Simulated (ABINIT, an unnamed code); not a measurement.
# PbBrCl (P4/nmm): G0W0 with ABINIT, start to end, part 3 of 3

Aim: the G0W0 gap of PbBrCl (P4/nmm) on LDA, step by step.

ABINIT 10.8.3; LDA and many-body steps on it, plane waves. Known limits of the many-body steps: not at the basis limit; no spin-orbit coupling; coarse k mesh.

So far. Step 3 (Bands along the symmetry lines): The gap is 2.894 eV, −0.053 eV from the run before at this level. Step 4 (Empty states on the mesh, 2×2×1 mesh, 362 bands): On this mesh the gap is 3.637 eV. The earlier step found 2.947 eV, so this mesh misses an edge.

**5. Screening, 2×2×1 mesh, 330 bands, screening to 176.9 eV**

The RPA dielectric matrix is built and inverted for each q.

This step: RPA screening on LDA, plane waves, norm-conserving pseudopotentials.

run.abi

```
acell 3*1.0 Angstrom
rprim 
  4.703055000000 0.000000000000 0.000000000000
  0.000000000000 4.703055000000 0.000000000000
  0.000000000000 0.000000000000 7.902407000000
ntypat 3
znucl 82 35 17
natom 6
typat 1 1 2 2 3 3
xred 
  0.500000000000 0.000000000000 0.766938000000
  0.000000000000 0.500000000000 0.233062000000
  0.000000000000 0.500000000000 0.635174000000
  0.500000000000 0.000000000000 0.364826000000
  0.000000000000 0.000000000000 0.000000000000
  0.500000000000 0.500000000000 0.000000000000
pp_dirpath "pseudos"
pseudos "Pb.upf, Br.upf, Cl.upf"
ecut 34
ngkpt 2 2 1
nshiftk 1
shiftk 0 0 0
kptopt 1
chksymbreak 0
istwfk *1
occopt 1
irdwfk 1
optdriver 3
nband 330
ecuteps 6.5
inclvkb 2
awtr 1
symchi 1
indata_prefix "in"
outdata_prefix "out"
tmpdata_prefix "tmp"
```

Run with:

```
$ OMP_NUM_THREADS=1 mpirun -n 4 abinit run.abi > log
```

Numbers of over 12 decimals in the logs are rounded to 6 here.

Log:

```text
.Version 10.8.3 of ABINIT. v10.8.2 released Aug 2026.

 Symmetries : space group P4/n m m (#129); Bravais tP (primitive tetrag.)
[... echo of the input left out ...]
== DATASET  1 ==================================================================
-   mpi_nproc: 4, omp_nthreads: 1 (-1 if OMP is not activated)

--- !DatasetInfo
iteration_state: {dtset: 1, }
dimensions: {natom: 6, nkpt: 3, mband: 330, nsppol: 1, nspinor: 1, nspden: 1, mpw: 11227, }
cutoff_energies: {ecut:  34.0, pawecutdg:  -1.0, }
electrons: {nelect:   9.20000000E+01, charge:   0.00000000E+00, occopt:   1.00000000E+00, tsmear:   1.00000000E-02, }

 SCREENING: Calculation of the susceptibility and dielectric matrices

 Based on a program developped by R.W. Godby, V. Olevano, G. Onida, and L. Reining.
 Incorporated in ABINIT by V. Olevano, G.-M. Rignanese, and M. Torrent.
.Using double precision arithmetic ; gwpc =  8

[... cell and pseudopotentials left out ...]
--------------------------------------------------------------------------------

 ==== K-mesh for the wavefunctions ====
 Number of points in the irreducible wedge :     3
[... list of points left out ...]
 Together with 16 symmetry operations and time-reversal symmetry
 yields     4 points in the full Brillouin Zone.

 ==== Q-mesh for the screening function ====
 Number of points in the irreducible wedge :     3
[... list of points left out ...]
 Together with 16 symmetry operations and time-reversal symmetry
 yields     4 points in the full Brillouin Zone.

 setmesh: FFT mesh size selected  =    36x   36x   60
          total number of points  =        77760

 vcoul_init : cutoff-mode = AUXILIARY_FUNCTION
 q-points for optical limit:   1
     1)      0.000010    0.000020    0.000030

- screening: taking advantage of time-reversal symmetry
- Maximum band index for partially occupied states nbvw = 46
- Remaining bands to be divided among processors   nbcw = 284
- Number of bands treated by each node ~71

 Number of electrons calculated from density =   92.0000; Expected =   92.0000
 average of density, n =  0.077996
 r_s =    1.4519
 omega_plasma =   26.9396 [eV]

 calculating chi0 at frequencies [eV] :
  1    0.000000E+00    0.000000E+00
  2    0.000000E+00    2.693962E+01

--------------------------------------------------------------------------------
  q-point number  1        q = ( 0.000000, 0.000000, 0.000000) [r.l.u.]
--------------------------------------------------------------------------------
[... chi0 elements left out ...]
 For q-point:  0.000010 0.000020 0.000030
  dielectric constant =   5.9147
  dielectric constant without local fields =   6.8327

  Average fulfillment of the sum rule on Im[epsilon] for q-point    1 :     69.38  [%]
[... wings left out ...]
  q-point number  2        q = ( 0.500000, 0.000000, 0.000000) [r.l.u.]
--------------------------------------------------------------------------------
[... chi0 elements left out ...]
  Average fulfillment of the sum rule on Im[epsilon] for q-point    2 :     71.86  [%]

 [... 1 further q-points ...]
```

This step gave:

| Quantity | Value |
| --- | --- |
| ε∞ with local fields, on this mesh, along the program's q direction | 5.915 |
| the same without local fields | 6.833 |
| plasma frequency | 26.94 eV |
| plane waves in the screening matrix | 937 |

Local fields lower ε∞ by 13 %. On a Γ-centred mesh this coarse the value itself is usually too large, while a short band sum pulls it down.

**6. Self-energy, 2×2×1 mesh, 330 bands, screening to 176.9 eV**

The self-energy is evaluated for the states that the input lists, and the levels follow from it, in one-shot runs by the linearised quasiparticle equation.

This step: G0W0 on LDA, plane waves, norm-conserving pseudopotentials.

Changes to run.abi since step 5:

```diff
@@ -27,8 +27,19 @@
 irdwfk 1
-optdriver 3
+optdriver 4
 nband 330
+gwcalctyp 0
+ecutsigx 34
+symsigma 1
+nkptgw 3
+kptgw 
+  0.5000000000 0.5000000000 0.0000000000
+  0.5000000000 0.0000000000 0.0000000000
+  0.0000000000 0.0000000000 0.0000000000
+bdgw 
+  45 48
+  45 48
+  44 49
 ecuteps 6.5
-inclvkb 2
-awtr 1
-symchi 1
+irdscr 1
+ppmodel 1
 indata_prefix "in"
```

Log:

```text
.Version 10.8.3 of ABINIT. v10.8.2 released Aug 2026.

 Symmetries : space group P4/n m m (#129); Bravais tP (primitive tetrag.)
[... echo of the input left out ...]
== DATASET  1 ==================================================================
-   mpi_nproc: 4, omp_nthreads: 1 (-1 if OMP is not activated)

--- !DatasetInfo
iteration_state: {dtset: 1, }
dimensions: {natom: 6, nkpt: 3, mband: 330, nsppol: 1, nspinor: 1, nspden: 1, mpw: 11227, }
cutoff_energies: {ecut:  34.0, pawecutdg:  -1.0, }
electrons: {nelect:   9.20000000E+01, charge:   0.00000000E+00, occopt:   1.00000000E+00, tsmear:   1.00000000E-02, }

 SIGMA: Calculation of the GW corrections

 Based on a program developped by R.W. Godby, V. Olevano, G. Onida, and L. Reining.
 Incorporated in ABINIT by V. Olevano, G.-M. Rignanese, and M. Torrent.
.Using double precision arithmetic ; gwpc =  8

[... cell and pseudopotentials left out ...]
--------------------------------------------------------------------------------

 ==== K-mesh for the wavefunctions ====
 Number of points in the irreducible wedge :     3
[... list of points left out ...]
 Together with 16 symmetry operations and time-reversal symmetry
 yields     4 points in the full Brillouin Zone.

 ==== Q-mesh for screening function ====
 Number of points in the irreducible wedge :     3
[... list of points left out ...]
 Together with 16 symmetry operations and time-reversal symmetry
 yields     4 points in the full Brillouin Zone.

 vcoul_init : cutoff-mode = AUXILIARY_FUNCTION
 q-points for optical limit:   1
     1)      0.000010    0.000020    0.000030
 setmesh: FFT mesh size selected  =    48x   48x   80
          total number of points  =       184320

 Number of electrons calculated from density =   92.0000; Expected =   92.0000
 average of density, n =  0.077996
 r_s =    1.4519
 omega_plasma =   26.9396 [eV]

 === KS Band Gaps ===
  >>>> For spin  1
   Minimum direct gap =   3.7480 [eV], located at k-point      :   0.5000  0.0000  0.0000
   Fundamental gap    =   3.6374 [eV], Top of valence bands at :   0.5000  0.5000  0.0000
                                       Bottom of conduction at :   0.5000  0.0000  0.0000
 SIGMA fundamental parameters:
 PLASMON POLE MODEL  1
 number of plane-waves for SigmaX                11227
 number of plane-waves for SigmaC and W            937
 number of plane-waves for wavefunctions         11227
 number of bands                                   330
 number of independent spin polarizations            1
 number of spinorial components                      1
 number of k-points in IBZ                           3
 number of q-points in IBZ                           3
 number of symmetry operations                      16
 number of k-points in BZ                            4
 number of q-points in BZ                            4
 number of frequencies for dSigma/dE                 9
 frequency step for dSigma/dE [eV]                0.25
 number of omega for Sigma on real axis              0
 max omega for Sigma on real axis  [eV]           0.00
 zcut for avoiding poles [eV]                     0.10

 EPSILON^-1 parameters (SCR file):
 dimension of the eps^-1 matrix on file            937
 dimension of the eps^-1 matrix used               937
 number of plane-waves for wavefunctions         11227
 number of bands                                   330
 number of q-points in IBZ                           3
 number of frequencies                               2
 number of real frequencies                          1
 number of imag frequencies                          1

 matrix elements of self-energy operator (all in [eV])

 Perturbative Calculation

--- !SelfEnergy_ee
iteration_state: {dtset: 1, }
kpoint     : [   0.500,    0.500,    0.000, ]
spin       : 1
KS_gap     :    4.315
QP_gap     :    6.144
Delta_QP_KS:    1.829
data: !SigmaeeData |
     Band     E0 <VxcDFT>   SigX SigC(E0)      Z dSigC/dE  Sig(E)    E-E0       E
       45   2.474 -15.003 -19.261   2.764   0.788  -0.270 -16.179  -1.177   1.298
       46   2.474 -15.003 -19.261   2.764   0.788  -0.270 -16.179  -1.177   1.298
       47   6.790 -12.424  -8.155  -3.467   0.812  -0.231 -11.772   0.652   7.442
       48   6.790 -12.424  -8.155  -3.467   0.812  -0.231 -11.772   0.652   7.442

--- !SelfEnergy_ee
iteration_state: {dtset: 1, }
kpoint     : [   0.500,    0.000,    0.000, ]
spin       : 1
KS_gap     :    3.748
QP_gap     :    5.449
Delta_QP_KS:    1.701
data: !SigmaeeData |
     Band     E0 <VxcDFT>   SigX SigC(E0)      Z dSigC/dE  Sig(E)    E-E0       E
       45   2.364 -14.808 -18.880   2.706   0.785  -0.274 -15.880  -1.072   1.292
       46   2.364 -14.808 -18.880   2.706   0.785  -0.274 -15.880  -1.072   1.292
       47   6.112 -11.641  -7.504  -3.364   0.814  -0.229 -11.013   0.629   6.740
       48   6.112 -11.641  -7.504  -3.364   0.814  -0.229 -11.013   0.629   6.740

--- !SelfEnergy_ee
iteration_state: {dtset: 1, }
kpoint     : [   0.000,    0.000,    0.000, ]
spin       : 1
KS_gap     :    4.347
QP_gap     :    6.127
Delta_QP_KS:    1.780
data: !SigmaeeData |
     Band     E0 <VxcDFT>   SigX SigC(E0)      Z dSigC/dE  Sig(E)    E-E0       E
       44   2.048 -14.201 -18.587   2.796   0.788  -0.269 -15.454  -1.253   0.795
       45   2.048 -14.201 -18.587   2.796   0.788  -0.269 -15.454  -1.253   0.795
       46   2.063 -14.126 -18.026   2.484   0.794  -0.259 -15.251  -1.125   0.938
       47   6.410 -11.912  -7.579  -3.531   0.817  -0.224 -11.258   0.654   7.065
       48   6.504 -12.003  -7.677  -3.440   0.813  -0.230 -11.283   0.720   7.224
       49   6.504 -12.003  -7.677  -3.440   0.813  -0.230 -11.283   0.720   7.224

 New Fermi energy :        1.599215E-01 Ha ,    4.351685E+00 eV

 === QP Band Gaps ===
  >>>> For spin  1
   Minimum direct gap =   5.4486 [eV], located at k-point      :   0.5000  0.0000  0.0000
   Fundamental gap    =   5.4426 [eV], Top of valence bands at :   0.5000  0.5000  0.0000
                                       Bottom of conduction at :   0.5000  0.0000  0.0000

== END DATASET(S) ==============================================================
================================================================================

 -outvars: echo values of variables after computation  --------
           etotal      0.0000000000E+00
            nband         330
             nkpt           3
          spgroup         129
 [... the other variables as echoed above ...]

 Calculation completed.
```

Numbers from this step:

```
G0W0 gap on the points computed              : 5.442 eV
starting gap on the mesh                     : 3.637 eV
k of the valence top                         : 0.5, 0.5, 0
k of the conduction bottom                   : 0.5, 0, 0
Z at the valence top                         : 0.788
Z at the conduction bottom                   : 0.814
least direct G0W0 gap on the computed points : 5.448 eV
```

The gap on the mesh goes from 3.64 eV to 5.44 eV, a correction of +1.80 eV. The start differs from the 2.95 eV found before because the two sample other k points.

Limits: finite bands, cutoff and mesh; no spin-orbit coupling; coarse k mesh. v1 is the top filled band, c1 the lowest empty one. The levels before and after the correction (eV, zero at the valence-band top of each column):

```
           conduction bottom  valence top
Kohn-Sham               3.64         0.00
     G0W0               5.44         0.00
```

```
                       level  energy (eV)
Kohn-Sham  (0.5 0.5 0) v2-v1        0.000
Kohn-Sham  (0.5 0.5 0) c1-c2        4.315
Kohn-Sham    (0.5 0 0) v2-v1       -0.110
Kohn-Sham    (0.5 0 0) c1-c2        3.637
     G0W0  (0.5 0.5 0) v2-v1        0.000
     G0W0  (0.5 0.5 0) c1-c2        6.144
     G0W0    (0.5 0 0) v2-v1       -0.006
     G0W0    (0.5 0 0) c1-c2        5.442
```

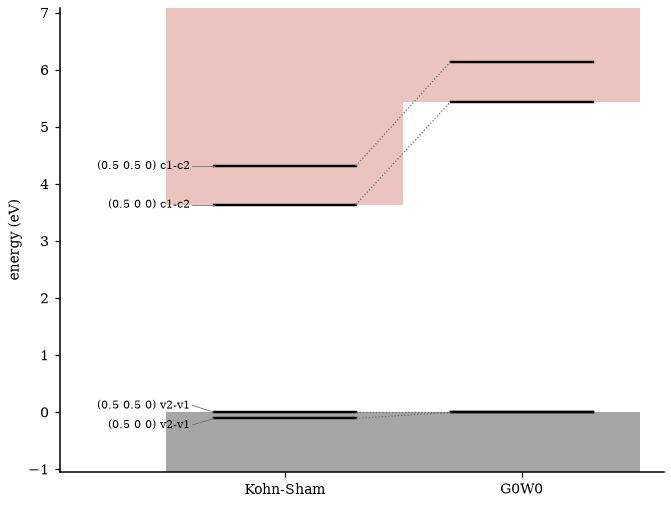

Levels before and after the correction. Shaded: valence and conduction bands.

**8. What came out**

```
LDA gap                              : 2.89 eV, indirect
G0W0 gap on the mesh                 : 5.44 eV
G0W0 gap over the zone (rigid shift) : 4.70 eV
GW settings                          : 2×2×1 mesh, 330 bands, screening to 176.9 eV, Godby-Needs plasmon pole
known limits                         : not at the basis limit; no spin-orbit coupling; coarse k mesh
```

In words: G0W0 moves the gap on the mesh from 3.64 eV to 5.44 eV (+1.80 eV), with Z of 0.79 and 0.81 at the edges. The mesh misses the band edges by 0.74 eV in all; a rigid shift gives 4.70 eV for the zone. Local fields lower the RPA ε∞ on this mesh from 6.83 to 5.91; a Γ-centred mesh this coarse tends to raise both, most where the direct gap is narrow, while a short band sum lowers them. Bands and cutoff are finite, so the gap is not at the basis limit. The miss can reach some tenths of an eV and take either sign; the mesh is an error of its own. A denser mesh or path gives a starting gap of 2.89 eV: the GW mesh misses a band edge, so its gaps are not the fundamental one. The 2×2×1 mesh is coarse for this cell, which bears on the long-range parts of exchange and screening. Where an edge is built on 6p states of lead, bismuth or thallium, scalar-relativistic gaps usually stand too wide, by a few tenths to over one eV. The many-body steps are scalar-relativistic: spin-orbit coupling is not in them.

[Paths, hosts, dates, memory and timing lines, banners, echoed tables and standing remarks are left out of the program output.]

[Logs are printed without paths, hosts, clocks, repeated set-up lines and the standing remarks that a program may print on its own settings, such as how far it seeks lower states.]

[Runs of the session that timed out or met a known fault of the program may be left out.]

[Hosts, paths, dates, database ids (printed as entryN), source tags and the programs' standing remarks are cut or masked in the printed files.]

[G0W0 gaps are taken among the corrected bands and points alone; a level outside them can change the order at an edge.]

[Where the unnamed code stands beside ABINIT at settings called matched, ABINIT's density can come from a denser mesh and the files from another edition; pairs whose starting gaps differed by over 0.03 eV were left out, so agreement reads better than it is.]
